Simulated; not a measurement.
# BeGa3: what changed settings do

The task: vary one input for BeGa3 at random, run each variation, and where one fails, undo its changes one group at a time.

Program: an electronic-structure code. Level of theory: DFT PBE, scalar-relativistic, plane waves, PAW for the reference; the trials change it, as their inputs show. These are calculated values, not measurements.

5 further runs of the same task are left out: 1 for a known fault of the program, 1 that didn't finish, 3 set aside as unsound or not needed.

## (1) The structure to begin with

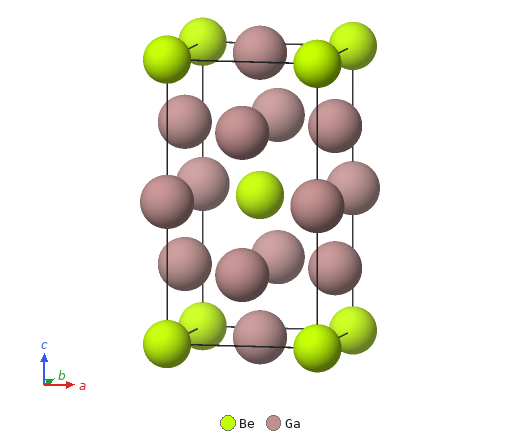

Start, viewed slightly off an axis; beryllium green, gallium pink. Atoms on the faces are drawn again on the opposite ones. The cell drawn here is the conventional one.

Structure file:

```cif
data_structure
_symmetry_space_group_name_H-M 'P 1'
_symmetry_Int_Tables_number 1
_cell_length_a 4.7668
_cell_length_b 4.7668
_cell_length_c 4.7668
_cell_angle_alpha 129.227
_cell_angle_beta 129.227
_cell_angle_gamma 74.646
_cell_volume 63.33
loop_
_atom_site_label
_atom_site_type_symbol
_atom_site_fract_x
_atom_site_fract_y
_atom_site_fract_z
_atom_site_occupancy
Be1 Be 0.00000 0.00000 0.00000 1
Ga1 Ga 0.75000 0.25000 0.50000 1
Ga2 Ga 0.25000 0.75000 0.50000 1
Ga3 Ga 0.50000 0.50000 0.00000 1
```

The structure comes from the Materials Project (structure only); it is used as listed.

## (2) The reference input

Contents of input.yaml:

```yaml
crystal:
  lattice:
    - [-2.04362, 2.04362, 3.790685]
    - [2.04362, -2.04362, 3.790685]
    - [2.04362, 2.04362, -3.790685]
  atoms:
    - { symbol: Be, position: [0.0, 0.0, 0.0] }
    - { symbol: Ga, position: [0.75, 0.25, 0.5] }
    - { symbol: Ga, position: [0.25, 0.75, 0.5] }
    - { symbol: Ga, position: [0.5, 0.5, 0.0] }
basis:
  ecutwfc: 420
kpoints:
  mp_grid: { grid: [6, 6, 6] }
hamiltonian:
  xc: pbe
scf:
  occupations: { method: gaussian, width: 0.1 }
output:
  forces: true
  stress: true
  eigenvalues: true
```

Its results, from an earlier run: -2860.1918 eV/atom at zero smearing, pressure -0.05 GPa, largest force 0.000 eV/Å, no gap on the mesh, in 8 SCF cycles and 7 s.

These settings were drawn at random to show what each does; none of the numbers is a converged property of the crystal. Energies are extrapolated to zero smearing. Many trials also carry a cap on SCF cycles, which stays when other changes are undone.

## (3) Trial 1

input.yaml, as its differences from that of step 2:

```diff
@@ -10,10 +10,13 @@
     - { symbol: Ga, position: [0.5, 0.5, 0.0] }
+  symmetry: { tolerance: 0.001 }
 basis:
-  ecutwfc: 420
+  ecutwfc: 500
 kpoints:
-  mp_grid: { grid: [6, 6, 6] }
+  mp_grid: { kspacing: 1.2 }
 hamiltonian:
-  xc: pbe
+  xc: r2scan
 scf:
-  occupations: { method: gaussian, width: 0.1 }
+  occupations: { method: cold, width: 0.34 }
+  convergence: { dr2_threshold: 0 }
+  max_iter: 71
 output:
```

Command:

```
> dft run input.yaml --threads 1 --pin off --max-ram 1331MiB --backend cpu --events-out ev --progress --plain --runs-dir out
```

The log of the run:

```text
Error: invalid value for `scf.convergence.dr2_threshold`: must be finite and > 0; got 0 eV
```

Wall time 0.03 s (1 thread, shared host); peak memory 0.05 GiB.

The program refuses the input.

## (4) Trial 1, with the SCF limits set back

input.yaml, as its differences from that of step 3:

```diff
@@ -19,3 +19,2 @@
   occupations: { method: cold, width: 0.34 }
-  convergence: { dr2_threshold: 0 }
   max_iter: 71
```

Command:

```
> dft run input.yaml --threads 1 --pin off --max-ram 1331MiB --backend cpu --events-out ev --progress --plain --runs-dir out
```

The log of the run (excerpt; [...] marks lines left out):

```text
Warning: RAYON_NUM_THREADS=1 ignored (pool sized by the plan → 1); use --threads N
[...]
Pseudopotentials: kind: paw
Pseudopotential: Be, paw, valence charge 2, recommended cutoff 500 eV (meta_gga), Be.paw
Pseudopotential: Ga, paw, valence charge 13, recommended cutoff 500 eV (meta_gga), Ga.paw
Functional definition: r2SCAN
[...]
Crystal: 4 atoms, lattice volume = 63.325 Å³
Basis set: ecut = 500 eV, 1637 PW (Γ), exchange–correlation on 144×144×144 points (64 copies of the dense FFT grid, shifted against one another)
Bands: 25, of which v1, the nominal top of the filled ones, is band 21 counted from 1 (20 counted from 0)
Symmetry: 16 space group operations
Space group: I4/mmm (ITA 139), of the structure as read, at distance tolerance 4.0e-3 Å
k-points: 4 of 8
[...]
SCF converged after 9 iterations
Stability not checked: this state was not tested for a lower state beside it, because cold or Methfessel-Paxton smearing, or corrected tetrahedra, fill the levels in a way that the test cannot read (fill_not_monotonic; see scf.lower_state_search)
Free energy (F): -11461.595222 eV
[...]
E sigma→0 (E₀):  -11461.573269 eV
Entropy (-TS):   -0.065856 eV (-16.464 meV/atom)
Fermi energy:    9.954538 eV
[...]
--- Forces (eV/Å), atoms counted from 1 ---
  atom   1  Be     0.00000000     0.00000000     0.00000000
  atom   2  Ga     0.00000000     0.00000000     0.00000000
  atom   3  Ga    -0.00000000    -0.00000000     0.00000000
  atom   4  Ga    -0.00000000     0.00000000    -0.00000000
[...]
--- Stress (GPa, compression-positive) ---
       -5.640539       0.000000       0.000000
        0.000000      -5.640539       0.000000
        0.000000       0.000000      16.463161
  P = ⅓ Tr σ = 1.7274 GPa (17.274 kbar)
--- Band table (eV) ---
[... band rows left out ...]
[...]
```

Run time: 5.8 s. Hardware: 1 thread of an x86-64 CPU, shared host; peak memory 0.51 GiB.

The run converges in 9 SCF iterations on 4 irreducible k-points: pressure 1.73 GPa, no gap on the mesh.

## (5) Trial 2

input.yaml, as its differences from that of step 2:

```diff
@@ -17,3 +17,5 @@
 scf:
-  occupations: { method: gaussian, width: 0.1 }
+  occupations: { method: gaussian, width: -0.1 }
+  max_iter: 80
+  convergence: { dr2_threshold: "1e-5 eV" }
 output:
```

Command:

```
> dft run input.yaml --threads 1 --pin off --max-ram 1331MiB --backend cpu --events-out ev --progress --plain --runs-dir out
```

The log of the run:

```text
Error: invalid value for `scf.occupations.width`: must be finite and ≥ 0; got -0.1 eV
```

Wall time 0.03 s (1 thread, shared host); peak memory 0.05 GiB.

The program refuses the input.

## (6) Trial 2, with the occupations set back

input.yaml, as its differences from that of step 5:

```diff
@@ -17,3 +17,3 @@
 scf:
-  occupations: { method: gaussian, width: -0.1 }
+  occupations: { method: gaussian, width: 0.1 }
   max_iter: 80
```

Command:

```
> dft run input.yaml --threads 1 --pin off --max-ram 1331MiB --backend cpu --events-out ev --progress --plain --runs-dir out
```

The log of the run (excerpt; [...] marks lines left out):

```text
Warning: scf.convergence.dr2_threshold = 1e-5 eV is looser than this run's default, which is 1e-7 eV or tighter. The error in the forces grows as the threshold's square root, so leave the key out unless less accurate forces are enough
Warning: output.stress: scf.convergence.dr2_threshold = 1e-5 eV is looser than the 4e-10 eV advised for a printed stress (1e-10 eV for each atom of the cell: 4). What an SCF threshold leaves in a stress goes as its square root, and in the free energy as the threshold itself, and one [...]
Warning: RAYON_NUM_THREADS=1 ignored (pool sized by the plan → 1); use --threads N
[...]
Pseudopotentials: kind: paw
Pseudopotential: Be, paw, valence charge 2, recommended cutoff 420 eV (normal), Be.paw
Pseudopotential: Ga, paw, valence charge 13, recommended cutoff 420 eV (normal), Ga.paw
Functional definition: PBE
[...]
Crystal: 4 atoms, lattice volume = 63.325 Å³
Basis set: ecut = 420 eV, 1233 PW (Γ), exchange–correlation on 64×64×64 points (8 copies of the dense FFT grid, shifted against one another)
Bands: 25, of which v1, the nominal top of the filled ones, is band 21 counted from 1 (20 counted from 0)
Symmetry: 16 space group operations
Space group: I4/mmm (ITA 139), of the structure as read, at distance tolerance 4.0e-5 Å
k-points: 30 of 216
[...]
SCF iter   1: F=—  HF=-11440.772837 eV  |F-HF|=—  |Δ(HF+E_count)|=         —  Δρ=1.74e-3  dr2=1.18e-3  ethr=1.77e-3  ⟨swp⟩=5.1  Hψ=3077  notcnv=0
[...]
SCF iter   6: F=-11440.771025 eV  HF=-11440.771026 eV  |F-HF|=3.60e-7  |Δ(HF+E_count)|=   6.63e-8  Δρ=1.77e-5  dr2=2.49e-7  ethr=2.94e-9  ⟨swp⟩=2.3  Hψ=2495  notcnv=0
[...]
SCF converged after 6 iterations
Free energy (F): -11440.771025 eV
[...]
E sigma→0 (E₀):  -11440.767210 eV
Entropy (-TS):   -0.007630 eV (-1.908 meV/atom)
Fermi energy:    9.985957 eV
[...]
--- Forces (eV/Å), atoms counted from 1 ---
  atom   1  Be    -0.00000000     0.00000000     0.00000000
  atom   2  Ga     0.00000000     0.00000000     0.00000000
  atom   3  Ga     0.00000000    -0.00000000     0.00000000
  atom   4  Ga    -0.00000000     0.00000000     0.00000000
[...]
--- Stress (GPa, compression-positive) ---
        0.087224       0.000000       0.000000
        0.000000       0.087224      -0.000000
        0.000000      -0.000000      -0.316761
  P = ⅓ Tr σ = -0.0474 GPa (-0.474 kbar)
--- Band table (eV; the first three rows and the last of 30) ---
[... band rows left out ...]
[...]
```

Run time: 5.3 s. Hardware: 1 thread of an x86-64 CPU, shared host; peak memory 0.36 GiB.

The run converges in 6 SCF iterations on 30 irreducible k-points: the reference's energy to 0.01 meV per atom, pressure -0.05 GPa, no gap on the mesh. It warns that the SCF threshold is loose for the forces; that the typed SCF threshold is loose for the stress.

## (7) Trial 3

input.yaml, as its differences from that of step 2:

```diff
@@ -13,7 +13,10 @@
 kpoints:
-  mp_grid: { grid: [6, 6, 6] }
+  mp_grid: { grid: [1, 1, 1] }
 hamiltonian:
-  xc: pbe
+  xc: lda
 scf:
-  occupations: { method: gaussian, width: 0.1 }
+  occupations: { method: fermi_dirac }
+  mixing: { beta: 0.048, preconditioner: none, q_tf: 1.3 }
+  convergence: { dr2_threshold: "1e-10 eV" }
+  max_iter: 98
 output:
@@ -22 +25,5 @@
   eigenvalues: true
+relax:
+  adjacent_minimum: "off"
+  f_tol: 0.004
+  max_steps: 30
```

Command:

```
> dft run input.yaml --threads 1 --pin off --max-ram 1331MiB --backend cpu --events-out ev --progress --plain --runs-dir out
```

The log of the run:

```text
Error: inconsistent input (scf.mixing.q_tf, scf.mixing.preconditioner): is only consumed by preconditioner: auto | kerker | kerker_dos | resta | local_kerker
```

It took 0.03 s on 1 thread, shared host; peak memory 0.05 GiB.

The program refuses the input.

## (8) Trial 3, with the mixing set back

input.yaml, as its differences from that of step 7:

```diff
@@ -18,3 +18,2 @@
   occupations: { method: fermi_dirac }
-  mixing: { beta: 0.048, preconditioner: none, q_tf: 1.3 }
   convergence: { dr2_threshold: "1e-10 eV" }
```

Command:

```
> dft run input.yaml --threads 1 --pin off --max-ram 1331MiB --backend cpu --events-out ev --progress --plain --runs-dir out
```

The log of the run (excerpt; [...] marks lines left out):

```text
Warning: RAYON_NUM_THREADS=1 ignored (pool sized by the plan → 1); use --threads N
[...]
Pseudopotentials: kind: paw
Pseudopotential: Be, paw, valence charge 2, recommended cutoff 420 eV (normal), Be.paw
Pseudopotential: Ga, paw, valence charge 13, recommended cutoff 420 eV (normal), Ga.paw
Functional definition: SPW92
[...]
Crystal: 4 atoms, lattice volume = 63.325 Å³
Basis set: ecut = 420 eV, 1233 PW (Γ)
Bands: 25, of which v1, the nominal top of the filled ones, is band 21 counted from 1 (20 counted from 0)
Symmetry: 16 space group operations
Space group: I4/mmm (ITA 139), of the structure as read, at distance tolerance 4.0e-5 Å
k-points: 1
[...]
SCF iter   1: F=—  HF=-11188.837381 eV  |F-HF|=—  |Δ(HF+E_count)|=         —  Δρ=6.95e-2  dr2=5.36e0  ethr=1.77e-3  ⟨swp⟩=5.0  Hψ=100  notcnv=0
[...]
Entropy (-TS):   -0.564741 eV (-141.185 meV/atom)
Fermi energy:    9.624343 eV
[...]
--- Forces (eV/Å), atoms counted from 1 ---
  atom   1  Be     0.00000000     0.00000000    -0.00000000
  atom   2  Ga     0.00000000     0.00000000     0.00000000
  atom   3  Ga     0.00000000     0.00000000    -0.00000000
  atom   4  Ga     0.00000000    -0.00000000     0.00000000
[...]
--- Stress (GPa, compression-positive) ---
       18.201890      -0.000000       0.000000
       -0.000000      18.201890       0.000000
        0.000000       0.000000     131.792286
  P = ⅓ Tr σ = 56.0654 GPa (560.654 kbar)
--- Band table (eV) ---
[... band rows left out ...]
--- Relaxed structure (1 steps of the walk, 1 accepted, 0 SCFs on fresh bases) ---
  F+E_penalty+E_count = -11188.07788474 eV   max|allowed force component| = 9.290e-27 eV/Å
  atoms:
    - { symbol: Be, position: [0.0, 0.0, 0.0] }
    - { symbol: Ga, position: [0.7499999999999999, 0.25000000000000006, 0.49999999999999994] }
    - { symbol: Ga, position: [0.25000000000000006, 0.7499999999999999, 0.49999999999999994] }
    - { symbol: Ga, position: [0.5, 0.5, 0.0] }
```

Run time: 1.4 s. Hardware: 1 thread of an x86-64 CPU, shared host; peak memory 0.29 GiB.

The relaxation ends after 1 steps and 15 SCF iterations, 0.00 meV per atom under its start, at 15.83 Å³/atom: pressure 56.07 GPa, no gap on the mesh.

(Continued in part 2 of 2.)
